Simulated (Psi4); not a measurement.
**PbO (SMILES [O][Pb]): CCSD(T)/def2-TZVP (core potential)**

What is the vertical ionisation energy of PbO at CCSD(T)/def2-TZVP (core potential)? 

The calculation is run with Psi4 1.11.

1 further run of the same task is left out (set aside as unsound or not needed).

**What is known from experiment.**

The most precise values concern the v = 5 level of the excited C′ state of ²⁰⁸PbO. Double-resonance laser spectroscopy of the a–C′ band, on isotopically enriched vapour at 973 K, gives a rotational constant B₅ = 0.2395 ± 0.0003 cm⁻¹ [1]. Vibrational averaging puts B₅ below the equilibrium constant of C′. The vibrational energy is G(5) = 2625.1 ± 0.1 cm⁻¹, taking Te = 24947 cm⁻¹ from earlier work [1]; a revised Te would shift G(5) equally in the opposite sense.

Four other states were seen in emission to the ground state X from flames of lead vapour and ozone at 500–600 K [2]. The a–X (0,0) band lies at 15912 cm⁻¹ from a fit to band heads, and the B–X (0,0) head was observed at 22178 cm⁻¹ [2]. The terms linear in v′ are 478.4 cm⁻¹ for a and 502.0 cm⁻¹ for B, with quadratic terms of −2.5 and −3.8 cm⁻¹ [2]. The authors regard earlier literature constants for a, A and B as better determined than their own [2]. Minimum-to-minimum energies lie above the (0,0) positions by roughly 0.01–0.02 eV, since X has the larger zero-point energy.

For A, the part of the emission that follows laser excitation of the ozone gives a (0,0) head at 19708 cm⁻¹ and a linear term of 441.9 cm⁻¹, under a tentative assignment [2]. Individual heads depart from the A and b fits by up to several tens of cm⁻¹ [2].

The b state has a linear term of 441.0 cm⁻¹ and a head at 16297 cm⁻¹ assigned as (0,0) [2]. This assignment is tentative: the numbering rests on band positions without isotope shifts and could be off by a whole vibrational quantum.

Sources

[1] "Preparation and detection of states with simultaneous spin alignment and molecular orientation in PbO" (2008, arXiv:0807.4851)
[2] "A Study of the Chemiluminescence of the Pb + O3 Reactions" (1976, doi:10.6028/jres.080A.018)

This is context; the session makes no direct comparison.

**1. The system as given**

The species is PbO (2 atoms), meant as a singlet with charge 0. SMILES: `[O][Pb]`. The bond length is the measured one.

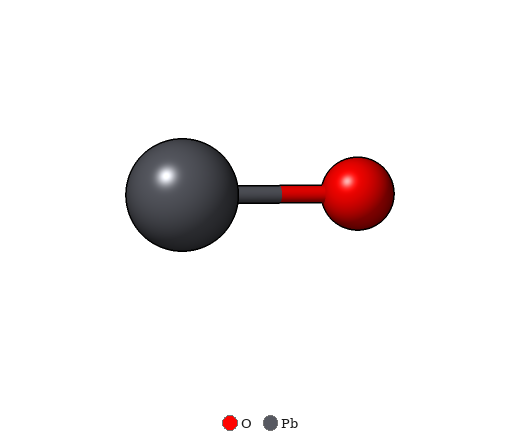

Viewed from a chosen angle; oxygen red, lead dark grey.

**2. A single-point energy at CCSD(T)/def2-TZVP (core potential)**

Contents of opb.py:

```python
import psi4

psi4.set_memory('1600 MB')
psi4.set_num_threads(1)
psi4.core.set_output_file('run.log', False)

mol = psi4.geometry("""
0 1
O      0.00000000     0.00000000     0.00000000
Pb     0.00000000     0.00000000     3.63170023
units au
symmetry c1
""")

options = {'basis': 'def2-TZVP', 'reference': 'rhf', 'puream': True, 'e_convergence': 1e-09, 'd_convergence': 1e-08, 'scf_type': 'pk', 'num_frozen_docc': 5}
psi4.set_options(options)

e, wfn = psi4.energy("ccsd(t)", molecule=mol, return_wfn=True)
print('E =', round(e, 9))
```

Run with:

```
$ python opb.py
```

run.log:

```text
[...]
    !!!  WARNING: ECP capability is in beta. Please check occupations closely.  !!!
[...]
  Running in c1 symmetry.
[...]
  Nuclear repulsion =   48.462149641684498
[...]
  Multiplicity = 1
[...]
  Nalpha       = 15
  Nbeta        = 15
[...]
    Number of basis functions: 81
[...]
 WARNING: Atomic UHF is not converging! Try casting from a smaller basis or call Rob at CCMST.
   -------------------------
[...]
   @RHF iter   1:  -266.35327697340063   -1.70061e+00   1.02035e-02 ADIIS/DIIS
[...]
   @RHF iter  15:  -266.68062428272015   -7.78755e-12   2.94987e-09 DIIS
[...]
    Orbital Energies [Eh]
    ---------------------
    Doubly Occupied:
       1A    -20.484040     2A     -6.198076     3A     -3.886552
       4A     -3.886552     5A     -3.871873     6A     -1.203620
       7A     -1.110890     8A     -1.110890     9A     -1.097169
      10A     -1.097169    11A     -1.040769    12A     -0.591899
      13A     -0.379396    14A     -0.379396    15A     -0.366094
[...]
  @RHF Final Energy:  -266.68062428272015
   => Energetics <=
    Nuclear Repulsion Energy =             48.4621496416844977
    One-Electron Energy =                -536.8767772085891465
    Two-Electron Energy =                 221.7340032841845243
    Total Energy =                       -266.6806242827201459
[...]
 Multipole Moments:
 ------------------------------------------------------------------------------------
     Multipole            Electronic (a.u.)      Nuclear  (a.u.)        Total (a.u.)
 ------------------------------------------------------------------------------------
 L = 1.  Multiply by 2.5417464519 to convert [e a0] to [Debye]
 Dipole X            :         -0.0000000            0.0000000           -0.0000000
 Dipole Y            :          0.0000000            0.0000000            0.0000000
 Dipole Z            :         23.6087336          -21.2728729            2.3358607
 Magnitude           :                                                    2.3358607
[...]
      * MP2 total energy                      = -267.345766033383484
[...]
      * CCSD total energy                     = -267.294171763950487
[...]
      * CCSD(T) total energy                  = -267.323868046530322
```

The script printed:

```text
E = -267.323868047
```

Wall time 17 s (1 thread of Intel Xeon 6975P-C (Granite Rapids), shared host); peak memory 0.48 GiB.

**3. The doublet cation**

Contents of opb.xyz:

```xyz
2
OPb
O      0.000000     0.000000     0.000000
Pb     0.000000     0.000000     1.921813
```

Contents of run_ase.py:

```python
import numpy as np
from ase.calculators.psi4 import Psi4
from ase.io import read

a = read('opb.xyz')
calc = Psi4(atoms=a, method='ccsd(t)', basis='def2-TZVP', memory='1600MB', num_threads=1, charge=1, multiplicity=2, label='opb', reference='uhf')
calc.psi4.set_options({'puream': True, 'e_convergence': 1e-09, 'd_convergence': 1e-08, 'scf_type': 'pk', 'num_frozen_docc': 5, 'maxiter': 200})
a.calc = calc

print(f'energy: {a.get_potential_energy():.6f} eV')
```

Run with:

```
$ python run_ase.py
```

opb.dat:

```text
[...]
    !!!  WARNING: ECP capability is in beta. Please check occupations closely.  !!!
[...]
  Running in c1 symmetry.
[...]
  Nuclear repulsion =   48.462149583710804
[...]
  Multiplicity = 2
[...]
  Nalpha       = 15
  Nbeta        = 14
[...]
    Number of basis functions: 81
[...]
 WARNING: Atomic UHF is not converging! Try casting from a smaller basis or call Rob at CCMST.
   -------------------------
[...]
   @UHF iter   1:  -265.99716684611030   -1.37938e+00   9.54649e-03 DIIS/ADIIS
[...]
   @UHF iter  21:  -266.41330488376735    3.63798e-12   5.76017e-09 DIIS
[...]
   @S^2 Observed:                7.821837238E-01
[...]
    Orbital Energies [Eh]
    ---------------------
    Alpha Occupied:
       1A    -20.806906     2A     -6.486080     3A     -4.170905
       4A     -4.170905     5A     -4.168339     6A     -1.563579
       7A     -1.391436     8A     -1.391436     9A     -1.388674
      10A     -1.388674    11A     -1.360135    12A     -0.921831
      13A     -0.732930    14A     -0.732930    15A     -0.725147
    Alpha Virtual:
      16A     -0.217436    17A     -0.217436    18A     -0.116870
      19A     -0.002696    20A     -0.002696    21A      0.028564
      22A      0.069985    23A      0.069985    24A      0.102223
      25A      0.116867    26A      0.116867    27A      0.145470
[...]
  @UHF Final Energy:  -266.41330488376735
   => Energetics <=
    Nuclear Repulsion Energy =             48.4621495837108043
    One-Electron Energy =                -528.1281771170868069
    Two-Electron Energy =                 213.2527226496086712
    Total Energy =                       -266.4133048837672959
  UHF NO Occupations:
  HONO-2 :   13  A 1.9964344
  HONO-1 :   14  A 1.9924112
[...]
 Multipole Moments:
 ------------------------------------------------------------------------------------
     Multipole            Electronic (a.u.)      Nuclear  (a.u.)        Total (a.u.)
 ------------------------------------------------------------------------------------
 L = 1.  Multiply by 2.5417464519 to convert [e a0] to [Debye]
 Dipole X            :          0.0000001            0.0000000            0.0000001
 Dipole Y            :          0.0000000            0.0000000            0.0000000
 Dipole Z            :         22.7119540          -21.2728729            1.4390811
 Magnitude           :                                                    1.4390811
[...]
      * MP2 total energy                      = -266.973856170527199
[...]
      * CCSD total energy                     = -266.957767864640289
[...]
      * CCSD(T) total energy                     = -266.975243175428602
```

The script printed:

```text
energy: -7264.766401 eV
```

Wall time 56 s (1 thread of Intel Xeon 6975P-C (Granite Rapids), shared host); peak memory 0.51 GiB.

**4. Results**

At CCSD(T)/def2-TZVP (core potential), 5 core orbitals frozen:

| quantity | value |
| --- | --- |
| singlet PbO: total energy | -267.32387 Eh |
| singlet PbO: HOMO energy (Hartree–Fock orbitals) | -9.96 eV |
| singlet PbO: LUMO energy (Hartree–Fock orbitals) | 0.24 eV |
| singlet PbO: HOMO–LUMO gap (Hartree–Fock orbitals) | 10.21 eV |
| singlet PbO: correlation energy (5 core orbitals frozen) | -643.2 mEh |
| singlet PbO: (T) correction | -29.70 mEh |
| singlet PbO: T1 diagnostic | 0.037 |
| doublet cation: total energy | -266.97524 Eh |
| doublet cation: HOMO energy (Hartree–Fock orbitals) (highest over α and β) | -18.33 eV |
| doublet cation: LUMO energy (Hartree–Fock orbitals) (lowest over α and β) | -5.92 eV |
| doublet cation: correlation energy (5 core orbitals frozen) | -561.9 mEh |
| doublet cation: (T) correction | -17.48 mEh |
| doublet cation: ⟨S²⟩ of the reference determinant | 0.782 |
| doublet cation: T1 diagnostic | 0.043 |
| vertical ionisation energy (to the doublet cation) | 9.487 eV |

In words: The vertical ionisation energy comes to 9.49 eV (219 kcal/mol). The T1 diagnostic (singlet PbO) of 0.037 is above the customary mark for such species, so a single reference may not serve. The triples (singlet PbO) make up 4.6 % of the correlation energy. The triples (doublet cation) make up 3.1 % of the correlation energy.
